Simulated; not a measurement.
# C₆H₅NO₃: one molecule under many settings

Aim: run C₆H₅NO₃ under a spread of inputs, and see what each costs and gives.

The runs use an electronic-structure code, Gaussian basis; the settings change from run to run.

1 further run of the same task is left out (it didn't finish).

## 1. The molecule

The geometry comes from an earlier relaxation with PBE0-D4 in a triple-zeta def2 set; it is a stationary point, not always the lowest conformer.

SMILES `O=[N+]([O-])c1ccccc1O`, 15 atoms, charge 0, spin multiplicity 1.

Atoms are counted from 1 here; the program's logs count them from 0.

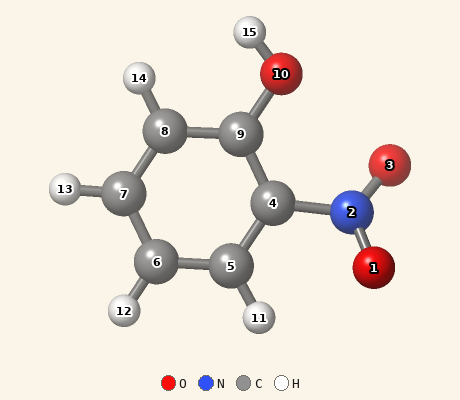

The structure; oxygen red, nitrogen blue, carbon grey, hydrogen white; atoms are numbered from 1 in the order of the file.

## 2. wB97X-V/def2-SVPD

Options: the search for lower states set to full.

in.yaml reads:

```yaml
crystal:
  periodic: [false, false, false]
  atoms:
    - {symbol: O, position_ang: [0.582511, -2.846083, 1.115163]}
    - {symbol: N, position_ang: [1.132935, -1.955823, 0.498584]}
    - {symbol: O, position_ang: [2.277484, -1.984666, 0.108872]}
    - {symbol: C, position_ang: [0.331499, -0.776384, 0.186141]}
    - {symbol: C, position_ang: [-1.038729, -0.954111, 0.069282]}
    - {symbol: C, position_ang: [-1.858430, 0.107855, -0.252916]}
    - {symbol: C, position_ang: [-1.294377, 1.363487, -0.436677]}
    - {symbol: C, position_ang: [0.067516, 1.547604, -0.300639]}
    - {symbol: C, position_ang: [0.913470, 0.483331, 0.008786]}
    - {symbol: O, position_ang: [2.232281, 0.659709, 0.169970]}
    - {symbol: H, position_ang: [-1.435188, -1.946757, 0.236287]}
    - {symbol: H, position_ang: [-2.925433, -0.039819, -0.357466]}
    - {symbol: H, position_ang: [-1.921517, 2.211755, -0.684977]}
    - {symbol: H, position_ang: [0.500245, 2.534777, -0.432804]}
    - {symbol: H, position_ang: [2.435734, 1.595123, 0.072384]}
basis:
  gaussian: {orbitals: def2-SVPD}
hamiltonian: {xc: {name: wB97X-V}}
scf: {lower_state_search: full}
```

Command:

```bash
$ dft run in.yaml --threads 2 --pin off --events-out ev --progress --plain --max-ram 32768MiB --backend cpu
```

The program printed:

```text
Functional definition: wB97X-V
  name "wB97X-V"
  cite "Mardirossian & Head-Gordon, Phys. Chem. Chem. Phys. 16, 9904 (2014) doi:10.1039/C3CP54374A"
  cite "Becke, J. Chem. Phys. 107, 8554 (1997) doi:10.1063/1.475007"
  cite "Vydrov & Van Voorhis, J. Chem. Phys. 133, 244103 (2010) doi:10.1063/1.3521275"
  parameter omega = 0.3/bohr
  parameter cx = 0.167
  parameter cx1 = 0.603
  parameter cx2 = 1.194
  parameter css0 = 0.556
  parameter css1 = -0.257
  parameter cos0 = 1.219
  parameter cos1 = -1.850
  parameter b = 6.0
  parameter c = 0.01
  exchange = spin_sum(e_x_unif_sr(omega)*poly(b97_u_x, 1 - cx, cx1, cx2)) + cx*exact_x_sr(omega) + exact_x_lr(omega)
  correlation = spin_sum(e_c_pw_same_spin*poly(b97_u_same, css0, css1))
      + integral(e_c_pw_opposite_spin*poly(b97_u_opposite, cos0, cos1)) + vv10(b, c)
2064 factors; their error is unknown
705 factors; integrals over basis functions are off by at most 1.7e-5 eV
mean field evaluation 1: about -13909.1651 eV, gradient 6.9e1 eV
mean field evaluation 2: about -13907.5056 eV, gradient 8.2e1 eV
mean field evaluation 4: about -13917.7932 eV, gradient 3.1e0 eV
mean field evaluation 8: about -13917.8150 eV, gradient 2.0e-1 eV
mean field evaluation 16: about -13917.7268 eV, gradient 1.2e-3 eV
mean field -13917.72678391 eV, -511.4670255348 hartree, gradient 1.3e-5 eV, S^2 0.000000; 0 other end points of the search recorded, 0 dependent functions left out
reference -13917.72678115 eV, -511.4670254332 hartree; 36, 36 occupied and 213, 213 virtual orbitals, 2064 factors
Total energy: -13917.72678115 eV, -511.4670254332 hartree
```

Wall time 41 s (2 threads of AMD EPYC 7R13, shared host); peak memory 0.95 GiB.

## 3. r2SCAN50/aug-pcseg-2

This run has atoms shaken by 0.08 Å, a grid of angular degree 47, D3(BJ) with three-body dispersion.

in.yaml reads:

```yaml
crystal:
  periodic: [false, false, false]
  atoms:
    - {symbol: O, position_ang: [0.668332, -2.762663, 1.033254]}
    - {symbol: N, position_ang: [1.023830, -1.953204, 0.414410]}
    - {symbol: O, position_ang: [2.235239, -2.103718, 0.053633]}
    - {symbol: C, position_ang: [0.373735, -0.676507, 0.121970]}
    - {symbol: C, position_ang: [-0.999834, -0.808152, 0.074530]}
    - {symbol: C, position_ang: [-1.807705, 0.183456, -0.243857]}
    - {symbol: C, position_ang: [-1.369495, 1.194203, -0.458450]}
    - {symbol: C, position_ang: [0.110924, 1.327787, -0.387731]}
    - {symbol: C, position_ang: [0.945945, 0.551080, 0.049954]}
    - {symbol: O, position_ang: [2.241506, 0.616402, 0.318991]}
    - {symbol: H, position_ang: [-1.425929, -1.969894, 0.257647]}
    - {symbol: H, position_ang: [-2.850515, -0.093548, -0.325069]}
    - {symbol: H, position_ang: [-1.943441, 2.334225, -0.689590]}
    - {symbol: H, position_ang: [0.436432, 2.548335, -0.588978]}
    - {symbol: H, position_ang: [2.534031, 1.438091, 0.061532]}
basis:
  gaussian: {orbitals: aug-pcseg-2, final_grid: {core_spheres: 20, valence_spheres: 16, degree: 47}}
hamiltonian: {xc: {name: r2SCAN50}, dispersion: d3bjatm}
output: {forces: true}
```

Command:

```bash
$ dft run in.yaml --threads 2 --pin off --events-out ev --progress --plain --max-ram 32768MiB --backend cuda --devices 0, --max-vram 18GiB
```

The program printed (excerpt; [...] marks lines left out):

```text
Functional definition: r2SCAN50
  name "r2SCAN50"
  cite "Bursch, Neugebauer, Ehlert & Grimme, J. Chem. Phys. 156, 134105 (2022) doi:10.1063/5.0086040"
  cite "Furness, Kaplan, Ning, Perdew & Sun, J. Phys. Chem. Lett. 11, 8208 (2020) doi:10.1021/acs.jpclett.0c02405"
  cite "Furness, Kaplan, Ning, Perdew & Sun, J. Phys. Chem. Lett. 11, 9248 (2020) doi:10.1021/acs.jpclett.0c03077"
  parent r2scan
[...]
2573 factors; their error is unknown
[...]
mean field -13918.01494600 eV, -511.4776152961 hartree, gradient 7.6e-5 eV, S^2 0.000000; 0 other end points of the search recorded, 3 dependent functions left out
[...]
reference -13918.01496396 eV, -511.4776159562 hartree; 36, 36 occupied and 536, 536 virtual orbitals, 2573 factors
Total energy: -13918.16911494 eV, -511.4832809003 hartree
Atom 0 at     0.668332    -2.762663     1.033254 Å, force    -8.451528    -8.654543     7.613474 eV/Å
[...]
Atom 5 at    -1.807705     0.183456    -0.243857 Å, force   -12.777555   -18.113909     3.321012 eV/Å
Atom 6 at    -1.369495     1.194203    -0.458450 Å, force    10.613314    25.028775    -5.185870 eV/Å
Atom 7 at     0.110924     1.327787    -0.387731 Å, force    -6.785599    13.917042    -3.641687 eV/Å
Atom 8 at     0.945945     0.551080     0.049954 Å, force     6.552972    -6.410003     1.923808 eV/Å
Atom 9 at     2.241506     0.616402     0.318991 Å, force    -0.825369    -0.937813     0.389255 eV/Å
Atom 10 at    -1.425929    -1.969894     0.257647 Å, force     1.349866     3.823717    -0.572546 eV/Å
Atom 11 at    -2.850515    -0.093548    -0.325069 Å, force    -0.033572     0.420049     0.236750 eV/Å
Atom 12 at    -1.943441     2.334225    -0.689590 Å, force     1.721349    -4.226585     0.566585 eV/Å
Atom 13 at     0.436432     2.548335    -0.588978 Å, force    -0.696037    -3.898017     0.660607 eV/Å
Atom 14 at     2.534031     1.438091     0.061532 Å, force     1.163891     2.360506    -0.555151 eV/Å
Dipole moment:    -0.775021     0.989016    -0.175635 e Å
```

Run time: 29 s. Hardware: 1 × H100 (card shared with other runs) with 2 threads of AMD EPYC 7R13, shared host; peak host memory 1.3 GiB.

Largest force 27.676 eV/Å, dipole 6.09 D.

## 4. B2PLYP/def2-mTZVPP

Options: atoms shaken by 0.03 Å, finite nuclei, relativity set to none.

in.yaml reads:

```yaml
crystal:
  periodic: [false, false, false]
  atoms:
    - {symbol: O, position_ang: [0.617953, -2.872038, 1.115833]}
    - {symbol: N, position_ang: [1.112569, -1.956671, 0.484558]}
    - {symbol: O, position_ang: [2.245971, -1.985299, 0.110974]}
    - {symbol: C, position_ang: [0.313652, -0.779617, 0.228294]}
    - {symbol: C, position_ang: [-1.085778, -0.972318, 0.032004]}
    - {symbol: C, position_ang: [-1.862084, 0.093086, -0.251014]}
    - {symbol: C, position_ang: [-1.287415, 1.327722, -0.453939]}
    - {symbol: C, position_ang: [0.060114, 1.501525, -0.234145]}
    - {symbol: C, position_ang: [0.911607, 0.528573, -0.073615]}
    - {symbol: O, position_ang: [2.236165, 0.670436, 0.136171]}
    - {symbol: H, position_ang: [-1.431077, -1.970828, 0.209677]}
    - {symbol: H, position_ang: [-2.922801, -0.070936, -0.340816]}
    - {symbol: H, position_ang: [-1.963748, 2.200810, -0.664375]}
    - {symbol: H, position_ang: [0.551818, 2.509066, -0.416040]}
    - {symbol: H, position_ang: [2.495790, 1.606434, 0.071568]}
basis:
  gaussian: {orbitals: def2-mTZVPP, nuclear_model: gaussian}
hamiltonian: {xc: {name: B2PLYP}, pseudopotentials: {relativity: none}}
```

Command:

```bash
$ dft run in.yaml --threads 2 --pin off --events-out ev --progress --plain --max-ram 32768MiB --backend cpu
```

The program printed (excerpt; [...] marks lines left out):

```text
Functional definition: B2PLYP
  name "B2PLYP"
  cite "Grimme, J. Chem. Phys. 124, 034108 (2006) doi:10.1063/1.2148954"
  cite "Becke, Phys. Rev. A 38, 3098 (1988) doi:10.1103/PhysRevA.38.3098"
  cite "Lee, Yang & Parr, Phys. Rev. B 37, 785 (1988) doi:10.1103/PhysRevB.37.785"
[...]
2154 factors; integrals over basis functions are off by at most 1.3e-3 eV
[...]
mean field -13908.51073005 eV, -511.1283418020 hartree, gradient 8.4e-6 eV, S^2 0.000000; 0 other end points of the search recorded, 0 dependent functions left out
10 core orbitals not correlated: weight in the atoms' cores, before any rotation towards them, 1.000 or more for the frozen orbitals, at most 0.000 for the correlated occupied ones
reference -13908.51091029 eV, -511.1283484257 hartree; 26, 26 occupied and 199, 199 virtual orbitals, 2154 factors
second order -54.74316969 eV of doubles, -0.00000000 eV of singles
Total energy: -13923.29156610 eV, -511.6715275082 hartree
```

Run time: 33 s. Hardware: 2 threads of AMD EPYC 7R13, shared host.

## 5. SVWN5/aug-cc-pVDZ

Set apart from the defaults: multiplicity 3, the search for lower states set to off.

in.yaml reads:

```yaml
crystal:
  periodic: [false, false, false]
  atoms:
    - {symbol: O, position_ang: [0.582511, -2.846083, 1.115163]}
    - {symbol: N, position_ang: [1.132935, -1.955823, 0.498584]}
    - {symbol: O, position_ang: [2.277484, -1.984666, 0.108872]}
    - {symbol: C, position_ang: [0.331499, -0.776384, 0.186141]}
    - {symbol: C, position_ang: [-1.038729, -0.954111, 0.069282]}
    - {symbol: C, position_ang: [-1.858430, 0.107855, -0.252916]}
    - {symbol: C, position_ang: [-1.294377, 1.363487, -0.436677]}
    - {symbol: C, position_ang: [0.067516, 1.547604, -0.300639]}
    - {symbol: C, position_ang: [0.913470, 0.483331, 0.008786]}
    - {symbol: O, position_ang: [2.232281, 0.659709, 0.169970]}
    - {symbol: H, position_ang: [-1.435188, -1.946757, 0.236287]}
    - {symbol: H, position_ang: [-2.925433, -0.039819, -0.357466]}
    - {symbol: H, position_ang: [-1.921517, 2.211755, -0.684977]}
    - {symbol: H, position_ang: [0.500245, 2.534777, -0.432804]}
    - {symbol: H, position_ang: [2.435734, 1.595123, 0.072384]}
basis:
  gaussian: {orbitals: aug-cc-pVDZ}
magnetization: {spin_polarized: true, initial_magnetization: 2}
hamiltonian: {xc: {name: SVWN5}}
scf: {lower_state_search: off}
output: {forces: true}
```

Command:

```bash
$ dft run in.yaml --threads 2 --pin off --events-out ev --progress --plain --max-ram 32768MiB --backend cuda --devices 0, --max-vram 18GiB
```

The program printed (excerpt; [...] marks lines left out):

```text
Functional definition: SVWN5
  name "SVWN5"
  cite "Dirac, Proc. Camb. Phil. Soc. 26, 376 (1930) doi:10.1017/S0305004100016108"
  cite "Slater, Phys. Rev. 81, 385 (1951) doi:10.1103/PhysRev.81.385"
  cite "Vosko, Wilk & Nusair, Can. J. Phys. 58, 1200 (1980) doi:10.1139/p80-159"
[...]
2409 factors; their error is unknown
[...]
mean field -13818.41669347 eV, -507.8174470259 hartree, gradient 2.6e-6 eV, S^2 2.002659; 0 other end points of the search recorded, 0 dependent functions left out
[...]
reference -13818.41678500 eV, -507.8174503894 hartree; 37, 35 occupied and 238, 240 virtual orbitals, 2409 factors
Total energy: -13818.41678500 eV, -507.8174503894 hartree
Atom 0 at     0.582511    -2.846083     1.115163 Å, force    -1.043511    -3.428583     1.898850 eV/Å
Atom 1 at     1.132935    -1.955823     0.498584 Å, force    -4.057217     6.005466    -1.107330 eV/Å
[...]
Atom 7 at     0.067516     1.547604    -0.300639 Å, force     0.299002    -0.285505     0.060314 eV/Å
Atom 8 at     0.913470     0.483331     0.008786 Å, force     0.525425     1.662933    -0.242501 eV/Å
Atom 9 at     2.232281     0.659709     0.169970 Å, force    -0.321744    -1.061797     0.041127 eV/Å
Atom 10 at    -1.435188    -1.946757     0.236287 Å, force    -0.197553    -0.625507     0.125880 eV/Å
Atom 11 at    -2.925433    -0.039819    -0.357466 Å, force    -0.634543    -0.091032    -0.020051 eV/Å
Atom 12 at    -1.921517     2.211755    -0.684977 Å, force    -0.330417     0.456183    -0.158795 eV/Å
Atom 13 at     0.500245     2.534777    -0.432804 Å, force     0.258566     0.565119    -0.038664 eV/Å
Atom 14 at     2.435734     1.595123     0.072384 Å, force     0.170087     0.869258    -0.051228 eV/Å
Dipole moment:    -0.408859     1.136320    -0.249909 e Å
Checks for a lower state left out: stability, starts, cluster_reference, orbital_swaps, neighbouring_geometries, increment
```

It took 19 s on 1 × H100 (card shared with other runs) with 2 threads of AMD EPYC 7R13, shared host.

Largest force 7.332 eV/Å, dipole 5.92 D, ⟨S²⟩ 2.003.

(Part 1 of 2 ends here.)
